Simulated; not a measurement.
# Meshes and cutoff for the phonons of KF (Carobbiite, Fm-3m), part 2 of 3

How do the frequencies of KF (Carobbiite, Fm-3m) move with q mesh, k mesh and cutoff?

DFT LDA, scalar-relativistic, plane waves, PAW; PAW set soft_1.

So far, highest frequency on the path or at a solved wavevector (cm⁻¹): step 3 (response at finite wavevector) 339; step 4 (q mesh 2×2×2) 339. The relaxed cell has a = 5.162 Å (conventional setting).

### 7. Side by side

Times are for 4 threads of Intel Xeon Platinum 8488C (Sapphire Rapids), shared host. Results by setting:

| no. | q mesh | k-mesh | mean frequency (cm⁻¹) | zero-point energy per atom (meV) | lowest frequency on the path (cm⁻¹) | time | memory (GiB) |
| --- | --- | --- | --- | --- | --- | --- | --- |
| 1 | 2×2×2 | 8×8×8 | 177.8 | 33.07 | 0 | 5.4 s | 0.54 |
| 2 | 3×3×3 | 9×9×9 | 177.7 | 33.06 | 0 | 18 s | 0.71 |
| 3 | 6×6×6 | 12×12×12 | 177.8 | 33.07 | 0 | 5.9 min | 1.8 |

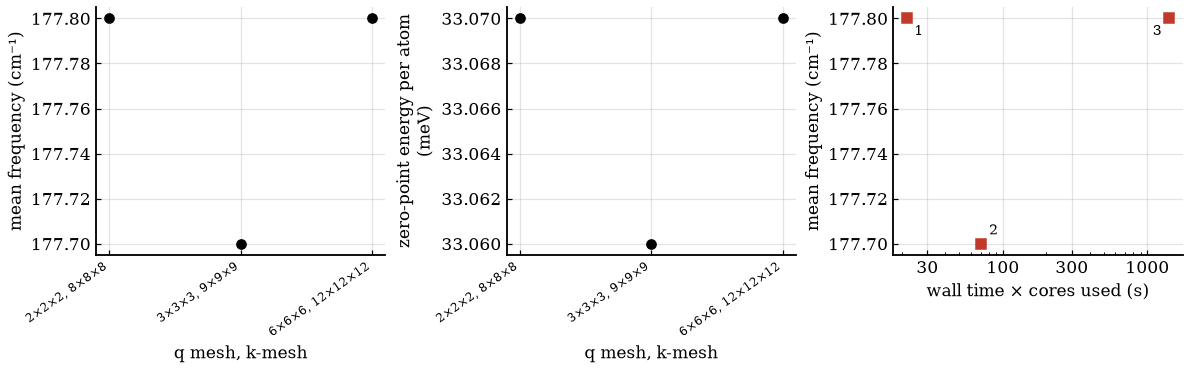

The series as plots; the last panel sets the first result against cost, with the runs numbered as in the table.

The phonon density of states has structure finer than the step of the table below, so its rows give means over 25 cm⁻¹, whole bins alone (the curve runs from 2.5 to 338 cm⁻¹). Peaks (cm⁻¹: height): 2×2×2, 8×8×8 122.5: 0.0467, 172.5: 0.0366, 217.5: 0.0660; 3×3×3, 9×9×9 127.5: 0.0485, 172.5: 0.0341, 212.5: 0.0886; 6×6×6, 12×12×12 127.5: 0.0463, 172.5: 0.0386, 212.5: 0.0964.

The runs together. Table of phonon density of states by wavenumber; means over each step; values in 1/cm⁻¹/cell:

| wavenumber (cm⁻¹) | 2×2×2, 8×8×8 | 3×3×3, 9×9×9 | 6×6×6, 12×12×12 |
| --- | --- | --- | --- |
| 25 | 6.3e-4 | 0.00114 | 9.0e-4 |
| 50 | 0.00288 | 0.00413 | 0.00378 |
| 75 | 0.00984 | 0.0103 | 0.0109 |
| 100 | 0.0263 | 0.0232 | 0.0237 |
| 125 | 0.0387 | 0.0378 | 0.0371 |
| 150 | 0.0142 | 0.0152 | 0.0158 |
| 175 | 0.0257 | 0.0251 | 0.0255 |
| 200 | 0.0446 | 0.0484 | 0.0474 |
| 225 | 0.0475 | 0.0444 | 0.0443 |
| 250 | 0.0122 | 0.0120 | 0.0124 |
| 275 | 0.00942 | 0.00978 | 0.00976 |
| 300 | 0.00538 | 0.00564 | 0.00549 |
| 325 | 0.00265 | 0.00280 | 0.00274 |

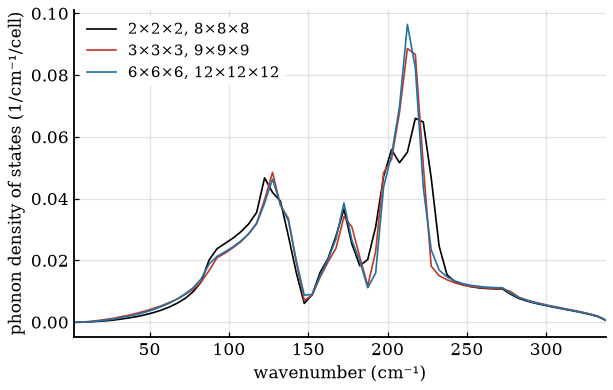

Phonon density of states, plotted against wavenumber.

The runs together, line C_V. The C_V by temperature; values in J/mol-atom/K:

| temperature (K) | 2×2×2, 8×8×8 | 3×3×3, 9×9×9 | 6×6×6, 12×12×12 |
| --- | --- | --- | --- |
| 0 | 0 | 0 | 0 |
| 50 | 5.66 | 5.69 | 5.68 |
| 100 | 14.9 | 14.9 | 14.9 |
| 150 | 19.4 | 19.4 | 19.4 |
| 200 | 21.6 | 21.6 | 21.6 |
| 250 | 22.7 | 22.7 | 22.7 |
| 300 | 23.3 | 23.3 | 23.3 |
| 350 | 23.8 | 23.8 | 23.8 |
| 400 | 24.0 | 24.0 | 24.0 |
| 450 | 24.2 | 24.2 | 24.2 |
| 500 | 24.3 | 24.3 | 24.3 |
| 550 | 24.4 | 24.4 | 24.4 |
| 600 | 24.5 | 24.5 | 24.5 |
| 650 | 24.6 | 24.6 | 24.6 |
| 700 | 24.6 | 24.6 | 24.6 |
| 750 | 24.7 | 24.7 | 24.7 |
| 800 | 24.7 | 24.7 | 24.7 |
| 850 | 24.7 | 24.7 | 24.7 |
| 900 | 24.8 | 24.8 | 24.8 |
| 950 | 24.8 | 24.8 | 24.8 |
| 1000 | 24.8 | 24.8 | 24.8 |

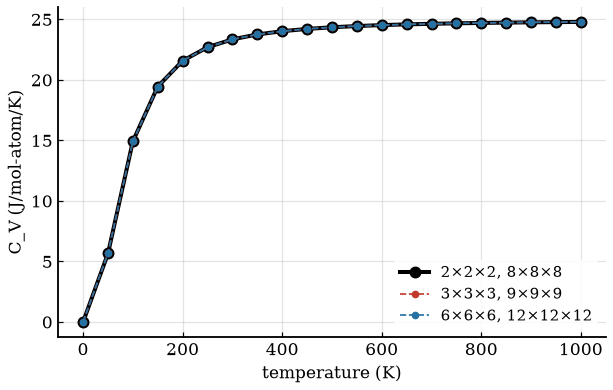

C_V against temperature.

### 8. Another k mesh, k-mesh 2×2×2, q mesh 2×2×2

The k mesh is changed to 2×2×2 on a small fixed q mesh, to find the coarsest that serves.

Contents of input.yaml:

```yaml
crystal:
  lattice:
    - [0.0, 2.5810340524, 2.5810340524]
    - [2.5810340524, 0.0, 2.5810340524]
    - [2.5810340524, 2.5810340524, 0.0]
  atoms:
    - { symbol: K, position: [0.0, 0.0, 0.0] }
    - { symbol: F, position: [0.5, 0.5, 0.5] }
kpoints:
  mp_grid: { grid: [2, 2, 2] }
hamiltonian:
  xc: lda
  pseudopotentials: { kind: paw, paw: { folder: soft_1 }, xc_functional: pbe }
scf:
  occupations: { method: fixed }
output:
  eigenvalues: true
phonons:
  method: dfpt
  dielectric: true
  rigid_motions: translations
  qmesh: [2, 2, 2]
  temperatures: { t_max: 1000, t_step: 50 }
  qpath:
    path:
      - [[0.0, 0.0, 0.0], [0.5, 0.0, 0.5], [0.625, 0.25, 0.625]]
      - [[0.375, 0.375, 0.75], [0.0, 0.0, 0.0], [0.5, 0.5, 0.5], [0.5, 0.25, 0.75], [0.5, 0.0, 0.5]]
    npoints: 10
```

Launch:

```sh
dft run input.yaml --threads 4 --pin off --max-ram 10240MiB --backend cpu --events-out ev --progress --plain --runs-dir out
```

Numbers of over 12 decimals in the logs are rounded to 6 here.

Log:

```text
[...]
Crystal: 2 atoms, lattice volume = 34.388 Å³
Basis set: ecut = 420 eV, 645 PW (Γ), exchange–correlation on 50×50×50 points (8 copies of the dense FFT grid, shifted against one another)
Bands: 12, of which v1, the nominal top of the filled ones, is band 8 counted from 1 (7 counted from 0)
Symmetry: 48 space group operations
k-points: 4 of 8 (irreducible under 8 space group operations)
[...]
SCF iter   1: F=—  HF=-2295.912678 eV  |F-HF|=—  |Δ(HF+E_count)|=         —  Δρ=2.07e-1  dr2=1.23e1  ethr=3.10e-3  ⟨swp⟩=4.0  Hψ=269  notcnv=0  defer=4
[...]
SCF iter  10: F=-2292.753857 eV  HF=-2292.753857 eV  |F-HF|=1.82e-12  |Δ(HF+E_count)|=  2.01e-10  Δρ=1.21e-7  dr2=2.46e-12  ethr=1.00e-12  ⟨swp⟩=6.5  Hψ=243  notcnv=0
SCF 1 converged in 10 iterations: F = -2292.753857 eV  dr2 = 2.46e-12
[...]
DFPT response loops at Γ: preconditioner auto → none (the input reference at scf.mixing.eps_inf says where Resta's filter doesn't serve); β = 0.50; Broyden in place of MSR1
── the response to a field inside a basis, on 4×4×4 k-points: an SCF that follows is theirs, and a resumed run solves both again ──
Bands: 9, of which v1, the nominal top of the filled ones, is band 8 counted from 1 (7 counted from 0)
k-points: 10 of 64 (irreducible under 12 space group operations)
[...]
Eigensolver: Dense (10 Hₖ)
SCF iter   1: F=—  HF=-2292.785703 eV  |F-HF|=—  |Δ(HF+E_count)|=         —  Δρ=1.41e-3  dr2=6.27e-4  ethr=1.00e-1
[...]
SCF iter   4: F=-2292.785531 eV  HF=-2292.785531 eV  |F-HF|=1.54e-8  |Δ(HF+E_count)|=   3.76e-6  Δρ=2.84e-5  dr2=6.93e-8  ethr=8.21e-8
SCF 1 converged in 4 iterations: F = -2292.785531 eV  dr2 = 6.93e-8
[...]
WARN: field response: ε∞ stands inside a basis, on 4×4×4 points; the force constants stand on the 2×2×2 k-mesh, whose period is 11.15 times the interband length at k = (0.0000, 0.0000, 0.0000), direct gap 6.335 eV, under 14: take them and everything formed from them as unconverged, and compare with a denser kpoints.mp_grid
[...]
SCF converged after 10 iterations
Free energy (F): -2292.753857 eV
[...]
Internal energy: -2292.753857 eV  (E = F + TS)
E sigma→0 (E₀):  -2292.753857 eV
Fermi energy:    1.806444 eV
[...]
--- Band table (eV) ---
  k-point 0: bands = [... 4 lower, -6.9872, 1.8064, 1.8064, 1.8064, 8.1419, 12.5658, 12.5658, 12.5658]
  k-point 1: bands = [... 4 lower, -7.0311, 0.8320, 1.3398, 1.3398, 11.0012, 12.7730, 14.2117, 14.2117]
  k-point 2: bands = [... 4 lower, -7.3010, 1.6694, 1.7828, 1.7828, 9.7478, 12.5024, 14.0051, 15.8081]
  k-point 3: bands = [... 4 lower, -7.3010, 1.6694, 1.7828, 1.7828, 9.7478, 12.5024, 14.0051, 15.8081]
--- Phonons (Γ-DFPT): 2 representative perturbations + reference, on 4 of 8 k-points (Σ response iterations 6) ---
  k mesh reduced under 8 symmetry operations, with k and −k counted as one. Each operation leaves every solved perturbation unchanged. A smaller set is not considered because the run solves the response to a homogeneous field
  ASR residual: 4.802e-5 → 0.000e0 eV/Å²; symmetrization residual: 2.421e-6 eV/Å²
  ASR residual per site (eV/Å²): 5.16e-6 4.80e-5
  Γ frequencies (cm⁻¹): 0.00 0.00 0.00 195.25 195.25 195.25
  ε∞ (high-frequency dielectric tensor):
        2.097434     0.000000    -0.000000
        0.000000     2.097434     0.000000
       -0.000000     0.000000     2.097434
  ε⁰ (static dielectric tensor: ions relaxed, cell fixed):
        5.975314     0.000000    -0.000000
        0.000000     5.975314    -0.000000
       -0.000000    -0.000000     5.975314
  ε⁰ − ε∞ (ionic part):
        3.877880     0.000000    -0.000000
        0.000000     3.877880    -0.000000
       -0.000000    -0.000000     3.877880
  softest optical mode at Γ: 195.25 cm⁻¹; the repairs (sum rule, projections) moved no ω² at Γ by more than (0.95 cm⁻¹)²
  Born effective charges Z* (e; rows j = field, columns β = displacement):
    site 0:
         1.14936   -0.00000    0.00000
         0.00000    1.14936    0.00000
        -0.00000   -0.00000    1.14936
    site 1:
        -1.14936    0.00000   -0.00000
        -0.00000   -1.14936   -0.00000
         0.00000    0.00000   -1.14936
  Z* charge neutrality: 7.088e-4 e pre-enforcement
  solved inside a basis spanned on kpoints, on 4×4×4 k-points, its susceptibility summed on 8×8×8: ε∞ is read to err by 3.4e-3, Z* by 4.6e-2 e (field_mesh: kpoints solves on kpoints); Z* is corrected for what the basis lacks
  optical modes at Γ without the LO–TO term, one row a degenerate level:
      ω (cm⁻¹)  modes    IR ((D/Å)²/amu)
        195.25      3             7.1510
  optical modes at Γ + LO–TO along q̂ = [1.0000, 0.0000, 0.0000]:
      ω (cm⁻¹)  modes    IR ((D/Å)²/amu)
        195.25      2             4.7674
        329.56      1             2.3837
  optical modes at Γ + LO–TO along q̂ = [0.0000, 1.0000, 0.0000]:
      ω (cm⁻¹)  modes    IR ((D/Å)²/amu)
        195.25      2             4.7674
        329.56      1             2.3837
  optical modes at Γ + LO–TO along q̂ = [0.0000, 0.0000, 1.0000]:
      ω (cm⁻¹)  modes    IR ((D/Å)²/amu)
        195.25      2             4.7674
        329.56      1             2.3837
--- Phonons (arbitrary-q DFPT): 3 irreducible q on the 2×2×2 mesh ---
[...]
interpolated dispersion: 63 rows × 6 modes
[...]
```

Wall time 4.8 s (4 threads of Intel Xeon Platinum 8488C (Sapphire Rapids), shared host); peak memory 0.37 GiB.

The run finished; it serves as a test, and its numbers are not taken as the result.

### 9. Another k mesh, k-mesh 4×4×4, q mesh 2×2×2

The k mesh is changed to 4×4×4 on a small fixed q mesh, to find the coarsest that serves.

Edit input.yaml of step 8 so:

```diff
@@ -9,3 +9,3 @@
 kpoints:
-  mp_grid: { grid: [2, 2, 2] }
+  mp_grid: { grid: [4, 4, 4] }
 hamiltonian:
```

Log:

```text
[...]
Crystal: 2 atoms, lattice volume = 34.388 Å³
Basis set: ecut = 420 eV, 645 PW (Γ), exchange–correlation on 50×50×50 points (8 copies of the dense FFT grid, shifted against one another)
Bands: 12, of which v1, the nominal top of the filled ones, is band 8 counted from 1 (7 counted from 0)
Symmetry: 48 space group operations
k-points: 13 of 64 (irreducible under 8 space group operations, time reversal used)
[...]
SCF iter   1: F=—  HF=-2296.115537 eV  |F-HF|=—  |Δ(HF+E_count)|=         —  Δρ=2.16e-1  dr2=1.36e1  ethr=3.10e-3  ⟨swp⟩=4.5  Hψ=872  notcnv=0  defer=15
[...]
SCF iter  10: F=-2292.782209 eV  HF=-2292.782209 eV  |F-HF|=9.09e-13  |Δ(HF+E_count)|=  2.53e-10  Δρ=3.76e-8  dr2=5.25e-13  ethr=1.00e-12  ⟨swp⟩=6.8  Hψ=876  notcnv=0
SCF 1 converged in 10 iterations: F = -2292.782209 eV  dr2 = 5.25e-13
[...]
Bands: 9, of which v1, the nominal top of the filled ones, is band 8 counted from 1 (7 counted from 0)
k-points: 10 of 64 (irreducible under 12 space group operations)
[...]
Eigensolver: Dense (10 Hₖ)
SCF iter   1: F=—  HF=-2292.784064 eV  |F-HF|=—  |Δ(HF+E_count)|=         —  Δρ=6.90e-4  dr2=2.32e-5  ethr=1.00e-1
[...]
SCF iter   4: F=-2292.784055 eV  HF=-2292.784055 eV  |F-HF|=4.64e-10  |Δ(HF+E_count)|=   7.34e-7  Δρ=1.23e-5  dr2=1.36e-8  ethr=1.58e-8
SCF 1 converged in 4 iterations: F = -2292.784055 eV  dr2 = 1.36e-8
[...]
SCF converged after 10 iterations
Free energy (F): -2292.782209 eV
[...]
Internal energy: -2292.782209 eV  (E = F + TS)
E sigma→0 (E₀):  -2292.782209 eV
Fermi energy:    1.768583 eV
[...]
--- Band table (eV; the first three rows and the last of 13) ---
  k-point 0: bands = [... 4 lower, -6.9833, 1.7686, 1.7686, 1.7686, 8.1344, 12.5658, 12.5658, 12.5658]
  k-point 1: bands = [... 4 lower, -7.0055, 1.2300, 1.5297, 1.5297, 9.7770, 11.9279, 13.4001, 13.4001]
  k-point 2: bands = [... 4 lower, -7.0269, 0.7995, 1.3037, 1.3037, 10.9901, 12.7666, 14.2092, 14.2092]
  k-point 12: bands = [... 4 lower, -7.0876, 1.2539, 1.6510, 1.6510, 11.5639, 11.5639, 13.4318, 15.7531]
[...]
ASR residual: 3.792e-5 → 0.000e0 eV/Å²; symmetrization residual: 1.297e-6 eV/Å²
  ASR residual per site (eV/Å²): 3.03e-6 3.79e-5
  Γ frequencies (cm⁻¹): 0.00 0.00 0.00 210.68 210.68 210.68
  ε∞ (high-frequency dielectric tensor):
        2.097386     0.000000    -0.000000
        0.000000     2.097386    -0.000000
       -0.000000    -0.000000     2.097386
  ε⁰ (static dielectric tensor: ions relaxed, cell fixed):
        5.426677    -0.000000     0.000000
       -0.000000     5.426677     0.000000
        0.000000     0.000000     5.426677
  ε⁰ − ε∞ (ionic part):
        3.329291    -0.000000     0.000000
       -0.000000     3.329291     0.000000
        0.000000     0.000000     3.329291
[...]
Born effective charges Z* (e; rows j = field, columns β = displacement):
    site 0:
         1.14909   -0.00000   -0.00000
         0.00000    1.14909   -0.00000
         0.00000   -0.00000    1.14909
    site 1:
        -1.14909    0.00000    0.00000
        -0.00000   -1.14909    0.00000
        -0.00000    0.00000   -1.14909
  Z* charge neutrality: 1.078e-3 e pre-enforcement
[...]
optical modes at Γ without the LO–TO term, one row a degenerate level:
      ω (cm⁻¹)  modes    IR ((D/Å)²/amu)
        210.68      3             7.1478
  optical modes at Γ + LO–TO along q̂ = [1.0000, 0.0000, 0.0000]:
      ω (cm⁻¹)  modes    IR ((D/Å)²/amu)
        210.68      2             4.7652
        338.88      1             2.3826
  optical modes at Γ + LO–TO along q̂ = [0.0000, 1.0000, 0.0000]:
      ω (cm⁻¹)  modes    IR ((D/Å)²/amu)
        210.68      2             4.7652
        338.88      1             2.3826
  optical modes at Γ + LO–TO along q̂ = [0.0000, 0.0000, 1.0000]:
      ω (cm⁻¹)  modes    IR ((D/Å)²/amu)
        210.68      2             4.7652
        338.88      1             2.3826
--- Phonons (arbitrary-q DFPT): 3 irreducible q on the 2×2×2 mesh ---
[...]
interpolated dispersion: 63 rows × 6 modes
[...]
```

Elapsed: 5.1 s, on 4 threads; peak memory 0.37 GiB; 15 s of CPU time.

The run finished; it serves as a test, and its numbers are not taken as the result.

### 10. Another k mesh, k-mesh 6×6×6, q mesh 2×2×2

The k mesh is changed to 6×6×6 on a small fixed q mesh, to find the coarsest that serves.

Edit input.yaml of step 9 so:

```diff
@@ -9,3 +9,3 @@
 kpoints:
-  mp_grid: { grid: [4, 4, 4] }
+  mp_grid: { grid: [6, 6, 6] }
 hamiltonian:
```

Log:

```text
[...]
Crystal: 2 atoms, lattice volume = 34.388 Å³
Basis set: ecut = 420 eV, 645 PW (Γ), exchange–correlation on 50×50×50 points (8 copies of the dense FFT grid, shifted against one another)
Bands: 12, of which v1, the nominal top of the filled ones, is band 8 counted from 1 (7 counted from 0)
Symmetry: 48 space group operations
k-points: 30 of 216 (irreducible under 8 space group operations, time reversal used)
[...]
optical modes at Γ + LO–TO along q̂ = [0.0000, 1.0000, 0.0000]:
      ω (cm⁻¹)  modes    IR ((D/Å)²/amu)
        210.69      2             4.7698
        339.00      1             2.3849
  optical modes at Γ + LO–TO along q̂ = [0.0000, 0.0000, 1.0000]:
      ω (cm⁻¹)  modes    IR ((D/Å)²/amu)
        210.69      2             4.7698
        339.00      1             2.3849
--- Phonons (arbitrary-q DFPT): 3 irreducible q on the 2×2×2 mesh ---
[...]
interpolated dispersion: 63 rows × 6 modes
[...]
[key lines of the parts left out:]
SCF converged after 10 iterations
Free energy (F): -2292.782218 eV
Fermi energy:    1.768293 eV
```

Run time: 4.6 s. Hardware: 4 threads; peak memory 0.43 GiB; 15 s of CPU time.

Frequencies (cm⁻¹) solved at each irreducible wavevector; negative means imaginary. Frequencies by wavevector, by row:

| q in reciprocal lattice units | star | mode 1 | mode 2 | mode 3 | mode 4 | mode 5 | mode 6 |
| --- | --- | --- | --- | --- | --- | --- | --- |
| 0 0 0 | 1 | 0 | 0 | 0 | 210.7 | 210.7 | 210.7 |
| 0 0 -0.5 | 4 | 129.1 | 129.1 | 193.4 | 193.4 | 210.1 | 275.1 |
| 0 -0.5 -0.5 | 3 | 87.1 | 87.1 | 170 | 217.9 | 217.9 | 227.9 |

The highest optical mode at the zone centre (no LO-TO term) is 210.7 cm⁻¹, +0.0 cm⁻¹ against the base run.

### 11. Another k mesh, q mesh 2×2×2

The k mesh is changed to 8×8×8 on a small fixed q mesh, to find the coarsest that serves.

Edit input.yaml of step 10 so:

```diff
@@ -9,3 +9,3 @@
 kpoints:
-  mp_grid: { grid: [6, 6, 6] }
+  mp_grid: { grid: [8, 8, 8] }
 hamiltonian:
```

Log:

```text
[...]
Crystal: 2 atoms, lattice volume = 34.388 Å³
Basis set: ecut = 420 eV, 645 PW (Γ), exchange–correlation on 50×50×50 points (8 copies of the dense FFT grid, shifted against one another)
Bands: 12, of which v1, the nominal top of the filled ones, is band 8 counted from 1 (7 counted from 0)
Symmetry: 48 space group operations
k-points: 59 of 512 (irreducible under 8 space group operations, time reversal used)
[...]
optical modes at Γ + LO–TO along q̂ = [0.0000, 1.0000, 0.0000]:
      ω (cm⁻¹)  modes    IR ((D/Å)²/amu)
        210.68      2             4.7698
        338.99      1             2.3849
  optical modes at Γ + LO–TO along q̂ = [0.0000, 0.0000, 1.0000]:
      ω (cm⁻¹)  modes    IR ((D/Å)²/amu)
        210.68      2             4.7698
        338.99      1             2.3849
--- Phonons (arbitrary-q DFPT): 3 irreducible q on the 2×2×2 mesh ---
[...]
interpolated dispersion: 63 rows × 6 modes
[...]
[key lines of the parts left out:]
SCF converged after 10 iterations
Free energy (F): -2292.782111 eV
Fermi energy:    1.768265 eV
```

The job ended after 6.9 s (4 threads; peak memory 0.53 GiB; 24 s of CPU time).

The highest optical mode at the zone centre (no LO-TO term) is 210.7 cm⁻¹, +0.0 cm⁻¹ against the base run.

### 12. Another k mesh, k-mesh 12×12×12, q mesh 2×2×2

The k mesh is changed to 12×12×12 on a small fixed q mesh, to find the coarsest that serves.

Edit input.yaml of step 11 so:

```diff
@@ -9,3 +9,3 @@
 kpoints:
-  mp_grid: { grid: [8, 8, 8] }
+  mp_grid: { grid: [12, 12, 12] }
 hamiltonian:
```

Log:

```text
[...]
Crystal: 2 atoms, lattice volume = 34.388 Å³
Basis set: ecut = 420 eV, 645 PW (Γ), exchange–correlation on 50×50×50 points (8 copies of the dense FFT grid, shifted against one another)
Bands: 12, of which v1, the nominal top of the filled ones, is band 8 counted from 1 (7 counted from 0)
Symmetry: 48 space group operations
k-points: 163 of 1728 (irreducible under 8 space group operations, time reversal used)
[...]
optical modes at Γ + LO–TO along q̂ = [0.0000, 1.0000, 0.0000]:
      ω (cm⁻¹)  modes    IR ((D/Å)²/amu)
        210.68      2             4.7699
        338.99      1             2.3849
  optical modes at Γ + LO–TO along q̂ = [0.0000, 0.0000, 1.0000]:
      ω (cm⁻¹)  modes    IR ((D/Å)²/amu)
        210.68      2             4.7699
        338.99      1             2.3849
--- Phonons (arbitrary-q DFPT): 3 irreducible q on the 2×2×2 mesh ---
[...]
interpolated dispersion: 63 rows × 6 modes
[...]
[key lines of the parts left out:]
SCF converged after 10 iterations
Free energy (F): -2292.782111 eV
Fermi energy:    1.768266 eV
```

Run time: 18 s. Hardware: 4 threads; peak memory 0.79 GiB; 66 s of CPU time.

The highest optical mode at the zone centre (no LO-TO term) is 210.7 cm⁻¹, +0.0 cm⁻¹ against the base run.

[end of part 2 of 3]

[Logs are printed without paths, hosts, clocks, repeated set-up lines and the standing remarks that a program may print on its own settings, such as how far it seeks lower states.]

[Hosts, paths, dates, database ids (printed as entryN), source tags and the programs' standing remarks are cut or masked in the printed files.]
